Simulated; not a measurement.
# Ge₂₄PH₁₁: geometry relaxation (part 1 of 4)

System: Ge₂₄PH₁₁ (slab, 36 atoms in the cell).
Method: DFT PBE+D3(BJ), scalar-relativistic, plane waves, PAW, no spin polarisation.

The structure derives from an entry of the Crystallography Open Database. The input holds or restrains some coordinates. Forces given for the steps count only the free coordinates. It belongs to a series of runs on one base structure; here: 1 PH3 a cell, tilted, over a top Ge site. Figures and captions count atoms from 1; the log counts them from 0 in places.

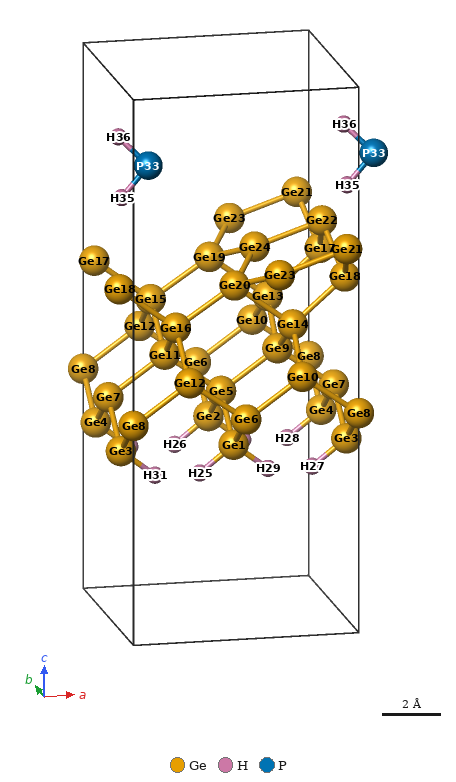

Fig. 1: The structure as given in the input (ball-and-stick view of the cell of the calculation, with the vacuum cut short, seen slightly off an axis; atoms are numbered from 1 in the order of the input). An atom can appear more than once, as a periodic image.

## Key numbers

| quantity | value |
| --- | --- |
| outcome | converged under the restraints of the input |
| electrons treated | 352 |
| free energy | −104009.4858 eV |
| work function, top face | 4.61 eV |
| work function, bottom face | 4.36 eV |
| Fermi energy | −0.450 eV |
| gap on the k-point mesh | 0.36 eV |
| final volume | 1838.36 Å³ |
| work function (upper face) | 4.61 eV |
| largest force (length of the vector) at the end, held atoms and coordinates included | 0.420 eV/Å |
| hardware | 8 threads of Intel Xeon @ 2.50GHz (Skylake/Cascade Lake), 192 GiB of memory available, shared host |
| wall time | 7.1 min (CPU time 54 min) |
| peak memory | 7.5 GiB |

Warnings of the run: the exchange-correlation potential is rough where the density is thin.

## Input
```yaml
crystal:
  lattice:
    - [8.0601468097, 0.0, 0.0]
    - [0.0, 8.0601468097, 0.0]
    - [0.0, 0.0, 28.297276495]
  atoms:
    - { symbol: Ge, position: [0.5, 0.25, 0.3139293604] }
    - { symbol: Ge, position: [0.5, 0.75, 0.3139293604] }
    - { symbol: Ge, position: [0.0, 0.25, 0.3139293604] }
    - { symbol: Ge, position: [0.0, 0.75, 0.3139293604] }
    - { symbol: Ge, position: [0.5, 0.5, 0.3642821256] }
    - { symbol: Ge, position: [0.5, 0.0, 0.3642821256] }
    - { symbol: Ge, position: [0.0, 0.5, 0.3642821256] }
    - { symbol: Ge, position: [0.0, 0.0, 0.3642821256] }
    - { symbol: Ge, position: [0.75, 0.5, 0.4146348906] }
    - { symbol: Ge, position: [0.75, 0.0, 0.4146348906] }
    - { symbol: Ge, position: [0.25, 0.5, 0.4146348906] }
    - { symbol: Ge, position: [0.25, 0.0, 0.4146348906] }
    - { symbol: Ge, position: [0.7625359782, 0.75, 0.4629895254] }
    - { symbol: Ge, position: [0.7625359782, 0.25, 0.4629895254] }
    - { symbol: Ge, position: [0.2437458592, 0.75, 0.4671992089] }
    - { symbol: Ge, position: [0.2437458592, 0.25, 0.4671992089] }
    - { symbol: Ge, position: [-0.0062783403, 0.75, 0.5203396555] }
    - { symbol: Ge, position: [-0.0062783403, 0.25, 0.5203396555] }
    - { symbol: Ge, position: [0.5042440431, 0.75, 0.5168372208] }
    - { symbol: Ge, position: [0.5042440431, 0.25, 0.5168372208] }
    - { symbol: Ge, position: [0.9475805409, 0.0, 0.5743101707] }
    - { symbol: Ge, position: [0.9475805409, 0.5, 0.5743101707] }
    - { symbol: Ge, position: [0.6490232337, 0.0, 0.5458208657] }
    - { symbol: Ge, position: [0.6490232337, 0.5, 0.5458208657] }
    - { symbol: H, position: [0.3498501314, 0.25, 0.28037158] }
    - { symbol: H, position: [0.3498501314, 0.75, 0.28037158] }
    - { symbol: H, position: [0.8486552874, 0.25, 0.2808608183] }
    - { symbol: H, position: [0.8486552874, 0.75, 0.2808608183] }
    - { symbol: H, position: [0.6523907801, 0.25, 0.2812426492] }
    - { symbol: H, position: [0.6523907801, 0.75, 0.2812426492] }
    - { symbol: H, position: [0.1511611581, 0.25, 0.2807365154] }
    - { symbol: H, position: [0.1511611581, 0.75, 0.2807365154] }
    - { symbol: P, position: [1.0677435771, 0.0075131487, 0.6945019496] }
    - { symbol: H, position: [1.1279047929, 0.170790158, 0.6811190363] }
    - { symbol: H, position: [0.9475805409, 0.0, 0.6562968595] }
    - { symbol: H, position: [0.9488477681, 0.0723498787, 0.7283780013] }
basis:
  ecutwfc: 420
kpoints:
  mp_grid: { grid: [3, 3, 1] }
hamiltonian:
  xc: pbe
  dispersion: d3bj
scf:
  occupations: { method: gaussian, width: 0.1 }
output:
  forces: true
  eigenvalues: true
  write_density: true
  write_potential: true
  elf: true
  volumetric_format: npy
relax:
  adjacent_minimum: "off"
  f_tol: 0.04
  max_steps: 100
  constraints: [{ sites: [0, 1, 2, 3, 4, 5, 6, 7, 8, 9, 10, 11] }]
efield:
  axis: 3
  dipole_correction: true
  ramp_width: 0.04
```

Run as:
```bash
dft run input.yaml --threads 8 --pin off --max-ram 20480MiB --backend cpu --events-out ev --progress --plain --runs-dir out
```

## What the program printed
```
Engine: dft, x86_64-unknown-linux-gnu
Pseudopotentials: kind: paw
Pseudopotential: Ge, paw, valence charge 14, recommended cutoff 420 eV (normal), Ge.paw
Pseudopotential: H, paw, valence charge 1, recommended cutoff 420 eV (normal), H.paw
Pseudopotential: P, paw, valence charge 5, recommended cutoff 420 eV (normal), P.paw
Functional definition: PBE
  parameter kappa = 0.804
  parameter beta = 0.06672455060314922
  exchange = pbe_x(kappa = kappa, mu = beta*pi^2/3)
  correlation = pbe_c(beta = beta)
Crystal: 36 atoms, lattice volume = 1838.360 Å³
Basis set: ecut = 420 eV, 35999 PW (Γ), exchange–correlation on 108×108×384 points (8 copies of the dense FFT grid, shifted against one another)
Bands: 212, of which v1, the nominal top of the filled ones, is band 176 counted from 1 (175 counted from 0)
Symmetry: 1 space group operations
Space group: P1 (ITA 1), of the structure as read, at distance tolerance 1.2e-4 Å
k-points: 5 of 9 (time reversal used)
Non-local potential: Ge, projectors of the file, l = 0: 2, l = 1: 2, l = 2: 3, l = 3: 1
Non-local potential: H, projectors of the file, l = 0: 2, l = 1: 1
Non-local potential: P, projectors of the file, l = 0: 2, l = 1: 2, l = 2: 2
PAW form: soft (Blöchl's): semilocal exchange-correlation on the pseudo side does not see the compensation charge
PAW one-centre angular grid: Ge, 590 points (default); XC on 64 Gauss nodes
PAW one-centre angular grid: H, 110 points (default); XC on 64 Gauss nodes
PAW one-centre angular grid: P, 110 points (default); XC on 64 Gauss nodes
Initial density: superposition of atomic densities (neutral atoms: chi_scale 0, normalization atom), corrected by the library's trained network
Initial wavefunctions: pseudopotential atomic-orbital guess
Functional: x = pbe(κ = 0.804, μ = 0.2195149727645171), c = pbe(β = 0.06672455060314922)
SCF iter   1: F=—  HF=-104009.408170 eV  |F-HF|=—  |Δ(HF+E_count)|=         —  Δρ=2.12e-3  dr2=4.84e-1  ethr=1.77e-3  p=-0.051 e·Å  D=-5.06e-3 V/Å  ΔV_dip=0.14 eV  dr2_dipole=4.94e-2  V_vac-E_F(+/−)=4.46/4.32 eV  ⟨swp⟩=7.4  Hψ=4179  notcnv=0  defer=15
efield: sawtooth ramp at fractional position 0.9844 (placed from the atoms, in the widest stretch of the axis that holds none; the zero of the levels goes with the place), width 0.0400; the density the first Hamiltonian is built on has a dipole p = -0.051 e·Å; the dipole correction subtracts the counter field D = -5.06e-3 V/Å, which shifts the + side's vacuum level by +0.14 eV against the − side's; the planar-averaged density in the ramp window peaks in size at 1.3e-5 e/Å³
preconditioner: auto → Resta (q_TF=auto, 2.071 Å⁻¹)  ε∞=1.6  [insulator: Δε(μ)=0.520 eV  Ē_g=21.430 eV  σ=0.100 eV  W_gap=1.00  n_scr=286 (ndim 8)  ℏωp=16.2 eV  f_vac=0.618  D(μ)=0.00/eV (n_scr^D=0)  ε∞_Penn≈1.6  vacuum switching on, ρ_ref=3.3e-2 e/Å³]
SCF iter   2: F=—  HF=-104009.580276 eV  |F-HF|=—  |Δ(HF+E_count)|=   1.72e-1  Δρ=2.33e-3  dr2=2.49e0  ethr=1.37e-4  p=0.263 e·Å  D=2.58e-2 V/Å  ΔV_dip=-0.73 eV  dr2_dipole=9.29e-1  V_vac-E_F(+/−)=4.28/5.01 eV  ⟨swp⟩=3.0  Hψ=1483  notcnv=0  defer=145
preconditioner: auto → LDOS  [insulator: Δε(μ)=0.148 eV  Ē_g=21.367 eV  σ=0.100 eV  W_gap=0.69  n_scr=286 (ndim 8)  ℏωp=16.2 eV  f_vac=0.618  D(μ)=2.23/eV (n_scr^D=4)  ε∞_Penn≈1.6  β→1.0]
SCF iter   3: F=—  HF=-104009.351009 eV  |F-HF|=—  |Δ(HF+E_count)|=   2.29e-1  Δρ=8.25e-4  dr2=7.71e-2  ethr=1.37e-4  p=-0.142 e·Å  D=-1.40e-2 V/Å  ΔV_dip=0.40 eV  dr2_dipole=2.88e-2  V_vac-E_F(+/−)=4.58/4.19 eV  ⟨swp⟩=3.6  Hψ=1151  notcnv=0  defer=145
SCF iter   4: F=—  HF=-104009.343954 eV  |F-HF|=—  |Δ(HF+E_count)|=   7.06e-3  Δρ=4.68e-4  dr2=2.53e-2  ethr=2.19e-5  p=-0.044 e·Å  D=-4.38e-3 V/Å  ΔV_dip=0.12 eV  dr2_dipole=1.12e-6  V_vac-E_F(+/−)=4.56/4.44 eV  ⟨swp⟩=2.0  Hψ=1400  notcnv=0  defer=113
SCF iter   5: F=—  HF=-104009.339194 eV  |F-HF|=—  |Δ(HF+E_count)|=   4.76e-3  Δρ=1.18e-4  dr2=1.98e-3  ethr=7.19e-6  p=-0.075 e·Å  D=-7.36e-3 V/Å  ΔV_dip=0.21 eV  dr2_dipole=3.57e-4  V_vac-E_F(+/−)=4.55/4.34 eV  ⟨swp⟩=2.0  Hψ=1157  notcnv=0  defer=113
SCF iter   6: F=—  HF=-104009.339006 eV  |F-HF|=—  |Δ(HF+E_count)|=   1.88e-4  Δρ=4.60e-5  dr2=1.64e-4  ethr=5.61e-7  p=-0.065 e·Å  D=-6.44e-3 V/Å  ΔV_dip=0.18 eV  dr2_dipole=1.03e-7  V_vac-E_F(+/−)=4.55/4.37 eV  ⟨swp⟩=2.0  Hψ=1116  notcnv=0  defer=117
SCF iter   7: F=-104009.339031 eV  HF=-104009.339020 eV  |F-HF|=1.08e-5  |Δ(HF+E_count)|=   1.36e-5  Δρ=1.83e-5  dr2=9.27e-6  ethr=1.14e-8  p=-0.066 e·Å  D=-6.50e-3 V/Å  ΔV_dip=0.18 eV  dr2_dipole=1.10e-7  V_vac-E_F(+/−)=4.55/4.37 eV  ⟨swp⟩=19.2  Hψ=10382  notcnv=0
SCF 1 converged in 7 iterations: F = -104009.339031 eV  dr2 = 9.27e-6
  greatest PAW one-centre occupation: 0.998 electrons in one spin orbital (limit 2), on the Ge atom at site 23 (counted from 0), in its partial waves of l = 2
relax step   1: F+E_penalty+E_count = -104009.33903053 eV  Δ(F+E_penalty+E_count) = +0.000e0 eV  max|allowed force component| = 5.494e-1 eV/Å  Δτ_max = 0.0000 Å  (7 SCF iters, dr2 threshold 4.00e-5 eV, accepted)
Initial density: handed on by an earlier stage of this run
Initial wavefunctions: those handed on with the density
iter 1 solved again at ethr=6.66e-5 eV; its pass at ethr=3.10e-3 eV (dr2=2.34e-1 eV) is discarded
SCF iter   1: F=—  HF=-104009.473461 eV  |F-HF|=—  |Δ(HF+E_count)|=         —  Δρ=4.66e-3  dr2=2.42e-1  ethr=6.66e-5  p=-0.066 e·Å  D=-6.50e-3 V/Å  ΔV_dip=0.18 eV  dr2_dipole=1.30e-3  V_vac-E_F(+/−)=4.59/4.41 eV  ⟨swp⟩=1.8  Hψ=3257  notcnv=0  defer=146
efield: sawtooth ramp at fractional position 0.9844 (handed on by an earlier solve), width 0.0400; the density the first Hamiltonian is built on has a dipole p = -0.066 e·Å; the dipole correction subtracts the counter field D = -6.50e-3 V/Å, which shifts the + side's vacuum level by +0.18 eV against the − side's; the planar-averaged density in the ramp window peaks in size at 3.4e-6 e/Å³
preconditioner: auto → Resta (q_TF=auto, 2.071 Å⁻¹)  ε∞=1.6  [insulator: Δε(μ)=0.387 eV  Ē_g=21.447 eV  σ=0.100 eV  W_gap=0.99  n_scr=286 (ndim 8)  ℏωp=16.2 eV  f_vac=0.619  D(μ)=0.10/eV (n_scr^D=0)  ε∞_Penn≈1.6  vacuum switching on, ρ_ref=3.3e-2 e/Å³]
SCF iter   2: F=—  HF=-104009.435971 eV  |F-HF|=—  |Δ(HF+E_count)|=   3.75e-2  Δρ=2.11e-3  dr2=4.40e-2  ethr=6.66e-5  p=-0.139 e·Å  D=-1.37e-2 V/Å  ΔV_dip=0.39 eV  dr2_dipole=2.43e-3  V_vac-E_F(+/−)=4.76/4.37 eV  ⟨swp⟩=2.0  Hψ=1186  notcnv=0  defer=146
SCF iter   3: F=—  HF=-104009.456083 eV  |F-HF|=—  |Δ(HF+E_count)|=   2.01e-2  Δρ=8.65e-4  dr2=2.10e-1  ethr=1.25e-5  p=0.006 e·Å  D=6.29e-4 V/Å  ΔV_dip=-0.02 eV  dr2_dipole=8.01e-2  V_vac-E_F(+/−)=4.57/4.58 eV  ⟨swp⟩=2.0  Hψ=1495  notcnv=0  defer=146  recentre
SCF iter   4: F=—  HF=-104009.437949 eV  |F-HF|=—  |Δ(HF+E_count)|=   1.81e-2  Δρ=5.45e-4  dr2=4.26e-2  ethr=1.25e-5  p=-0.143 e·Å  D=-1.41e-2 V/Å  ΔV_dip=0.40 eV  dr2_dipole=1.67e-2  V_vac-E_F(+/−)=4.71/4.31 eV  ⟨swp⟩=2.0  Hψ=1125  notcnv=0  defer=146
SCF iter   5: F=—  HF=-104009.433979 eV  |F-HF|=—  |Δ(HF+E_count)|=   3.97e-3  Δρ=1.25e-4  dr2=4.61e-4  ethr=1.21e-5  p=-0.091 e·Å  D=-8.98e-3 V/Å  ΔV_dip=0.25 eV  dr2_dipole=1.04e-5  V_vac-E_F(+/−)=4.65/4.40 eV  ⟨swp⟩=1.0  Hψ=1220  notcnv=0  defer=146
SCF iter   6: F=—  HF=-104009.434497 eV  |F-HF|=—  |Δ(HF+E_count)|=   5.18e-4  Δρ=5.89e-5  dr2=5.89e-5  ethr=1.31e-7  p=-0.089 e·Å  D=-8.80e-3 V/Å  ΔV_dip=0.25 eV  dr2_dipole=2.71e-9  V_vac-E_F(+/−)=4.65/4.40 eV  ⟨swp⟩=2.0  Hψ=1196  notcnv=0  defer=146
SCF iter   7: F=-104009.434506 eV  HF=-104009.434511 eV  |F-HF|=5.53e-6  |Δ(HF+E_count)|=   1.47e-5  Δρ=1.66e-5  dr2=1.14e-5  ethr=5.36e-9  p=-0.089 e·Å  D=-8.74e-3 V/Å  ΔV_dip=0.25 eV  dr2_dipole=5.05e-10  V_vac-E_F(+/−)=4.65/4.40 eV  ⟨swp⟩=20.4  Hψ=10803  notcnv=0
SCF 2 converged in 7 iterations: F = -104009.434506 eV  dr2 = 1.14e-5
[... from here on the iterations of each SCF are left out, up to the last one ...]
relax step   2: F+E_penalty+E_count = -104009.43450566 eV  Δ(F+E_penalty+E_count) = -9.548e-2 eV  max|allowed force component| = 3.108e-1 eV/Å  Δτ_max = 0.1944 Å  (7 SCF iters, dr2 threshold 1.89e-5 eV, accepted)
[... from here on the SCF iterations and repeated set-up lines of each step are left out, up to the last step ...]
SCF 3 converged in 8 iterations: F = -104009.467330 eV  dr2 = 3.08e-6
relax step   3: F+E_penalty+E_count = -104009.46732956 eV  Δ(F+E_penalty+E_count) = -3.282e-2 eV  max|allowed force component| = 1.639e-1 eV/Å  Δτ_max = 0.1909 Å  (8 SCF iters, dr2 threshold 6.04e-6 eV, accepted)
SCF 4 converged in 8 iterations: F = -104009.456958 eV  dr2 = 4.41e-6
relax step   4: F+E_penalty+E_count = -104009.45695828 eV  Δ(F+E_penalty+E_count) = +1.037e-2 eV  max|allowed force component| = 3.702e-1 eV/Å  Δτ_max = 0.2000 Å  (8 SCF iters, dr2 threshold 7.47e-6 eV, rejected (line search))
SCF 5 converged in 10 iterations: F = -104009.477496 eV  dr2 = 3.62e-8
relax step   5: F+E_penalty+E_count = -104009.47749593 eV  Δ(F+E_penalty+E_count) = -1.017e-2 eV  max|allowed force component| = 2.312e-2 eV/Å  Δτ_max = 0.0971 Å  (10 SCF iters, accepted)
SCF 6 converged in 9 iterations: F = -104009.482224 eV  dr2 = 3.31e-8
relax step   6: F+E_penalty+E_count = -104009.48222368 eV  Δ(F+E_penalty+E_count) = -4.728e-3 eV  max|allowed force component| = 3.038e-2 eV/Å  Δτ_max = 0.0973 Å  (9 SCF iters, accepted)
SCF 7 converged in 9 iterations: F = -104009.484961 eV  dr2 = 4.44e-8
relax step   7: F+E_penalty+E_count = -104009.48496062 eV  Δ(F+E_penalty+E_count) = -2.737e-3 eV  max|allowed force component| = 1.880e-2 eV/Å  Δτ_max = 0.1231 Å  (9 SCF iters, accepted)
SCF iter   1: F=—  HF=-104009.491890 eV  |F-HF|=—  |Δ(HF+E_count)|=         —  Δρ=1.83e-3  dr2=3.59e-2  ethr=9.72e-5  p=-0.090 e·Å  D=-8.87e-3 V/Å  ΔV_dip=0.25 eV  dr2_dipole=1.35e-7  V_vac-E_F(+/−)=4.61/4.36 eV  ⟨swp⟩=3.0  Hψ=1774  notcnv=0  defer=138
efield: sawtooth ramp at fractional position 0.9844 (handed on by an earlier solve), width 0.0400; the density the first Hamiltonian is built on has a dipole p = -0.090 e·Å; the dipole correction subtracts the counter field D = -8.87e-3 V/Å, which shifts the + side's vacuum level by +0.25 eV against the − side's; the planar-averaged density in the ramp window peaks in size at 4.7e-6 e/Å³
preconditioner: auto → Resta (q_TF=auto, 2.071 Å⁻¹)  ε∞=1.6  [insulator: Δε(μ)=0.364 eV  Ē_g=21.439 eV  σ=0.100 eV  W_gap=0.99  n_scr=286 (ndim 8)  ℏωp=16.2 eV  f_vac=0.617  D(μ)=0.13/eV (n_scr^D=0)  ε∞_Penn≈1.6  vacuum switching on, ρ_ref=3.3e-2 e/Å³]
SCF iter   2: F=—  HF=-104009.485723 eV  |F-HF|=—  |Δ(HF+E_count)|=   6.17e-3  Δρ=8.07e-4  dr2=6.51e-3  ethr=1.02e-5  p=-0.092 e·Å  D=-9.08e-3 V/Å  ΔV_dip=0.26 eV  dr2_dipole=2.09e-4  V_vac-E_F(+/−)=4.62/4.37 eV  ⟨swp⟩=2.0  Hψ=1434  notcnv=0  defer=138
SCF iter   3: F=—  HF=-104009.489134 eV  |F-HF|=—  |Δ(HF+E_count)|=   3.41e-3  Δρ=3.43e-4  dr2=3.77e-2  ethr=1.85e-6  p=-0.130 e·Å  D=-1.27e-2 V/Å  ΔV_dip=0.36 eV  dr2_dipole=1.33e-2  V_vac-E_F(+/−)=4.65/4.29 eV  ⟨swp⟩=2.0  Hψ=1187  notcnv=0  defer=138  recentre
SCF iter   4: F=—  HF=-104009.485626 eV  |F-HF|=—  |Δ(HF+E_count)|=   3.51e-3  Δρ=1.80e-4  dr2=3.61e-3  ethr=1.85e-6  p=-0.080 e·Å  D=-7.92e-3 V/Å  ΔV_dip=0.22 eV  dr2_dipole=1.23e-3  V_vac-E_F(+/−)=4.61/4.38 eV  ⟨swp⟩=2.0  Hψ=1091  notcnv=0  defer=138
SCF iter   5: F=—  HF=-104009.485339 eV  |F-HF|=—  |Δ(HF+E_count)|=   2.88e-4  Δρ=4.57e-5  dr2=1.65e-4  ethr=1.03e-6  p=-0.091 e·Å  D=-9.00e-3 V/Å  ΔV_dip=0.25 eV  dr2_dipole=6.36e-6  V_vac-E_F(+/−)=4.61/4.35 eV  ⟨swp⟩=1.6  Hψ=1223  notcnv=0  defer=138
SCF iter   6: F=—  HF=-104009.485328 eV  |F-HF|=—  |Δ(HF+E_count)|=   1.10e-5  Δρ=2.54e-5  dr2=1.13e-5  ethr=4.70e-8  p=-0.090 e·Å  D=-8.85e-3 V/Å  ΔV_dip=0.25 eV  dr2_dipole=8.79e-9  V_vac-E_F(+/−)=4.61/4.36 eV  ⟨swp⟩=2.0  Hψ=1187  notcnv=0  defer=138
SCF iter   7: F=—  HF=-104009.485835 eV  |F-HF|=—  |Δ(HF+E_count)|=   5.07e-4  Δρ=8.33e-6  dr2=3.09e-6  ethr=3.20e-9  p=-0.090 e·Å  D=-8.84e-3 V/Å  ΔV_dip=0.25 eV  dr2_dipole=1.49e-8  V_vac-E_F(+/−)=4.61/4.36 eV  ⟨swp⟩=2.0  Hψ=1223  notcnv=0  defer=138
SCF iter   8: F=—  HF=-104009.485835 eV  |F-HF|=—  |Δ(HF+E_count)|=   1.06e-7  Δρ=1.98e-6  dr2=1.49e-7  ethr=8.79e-10  p=-0.090 e·Å  D=-8.83e-3 V/Å  ΔV_dip=0.25 eV  dr2_dipole=9.21e-10  V_vac-E_F(+/−)=4.61/4.36 eV  ⟨swp⟩=2.0  Hψ=1188  notcnv=0  defer=138
SCF iter   9: F=-104009.485835 eV  HF=-104009.485835 eV  |F-HF|=2.06e-8  |Δ(HF+E_count)|=   2.76e-8  Δρ=9.57e-7  dr2=1.24e-8  ethr=2.84e-11  p=-0.090 e·Å  D=-8.83e-3 V/Å  ΔV_dip=0.25 eV  dr2_dipole=5.86e-11  V_vac-E_F(+/−)=4.61/4.36 eV  ⟨swp⟩=18.0  Hψ=7699  notcnv=0
SCF 8 converged in 9 iterations: F = -104009.485835 eV  dr2 = 1.24e-8
relax step   8: F+E_penalty+E_count = -104009.48583519 eV  Δ(F+E_penalty+E_count) = -8.746e-4 eV  max|allowed force component| = 2.624e-2 eV/Å  Δτ_max = 0.0753 Å  (9 SCF iters, accepted)
```
